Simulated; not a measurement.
# How much light HfS₂ reflects

HfS₂, trigonal, space group P3̄m1 (No. 164), a = 3.635 Å and c = 5.855 Å. The run used PBEsol and spin–orbit coupling, from independent transitions between the bands, on a mesh of 12 × 12 × 6 k-points with the bands interpolated in between, with Gaussian lines of 0.17 eV full width. The curve follows from the dielectric function for the field along the optic axis.

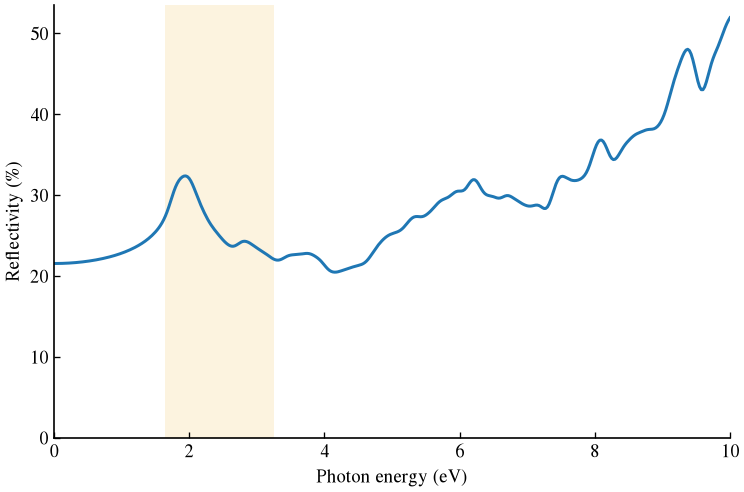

At normal incidence a surface in air reflects 22.8 % of light of 1.0 eV. Visible light is shaded.

The attraction between electron and hole is left out; it would move strength to lower energies. Local fields are left out too. The smallest gap of all, 1.06 eV, is indirect; the weak absorption that sets in there needs phonons and is missing here. PBEsol as a rule gives too small gaps, so direct absorption probably starts at a higher energy in the real crystal.

Unless a measurement is named, the values are calculated.

The run (SCF, optical response and bands, PBEsol, spin-orbit, HfS2, 3 atoms, k-mesh 7×7×4, cutoff 420 eV, dense mesh 12×12×6) took 4.8 min on 8 threads of Arm Neoverse N1, shared host.
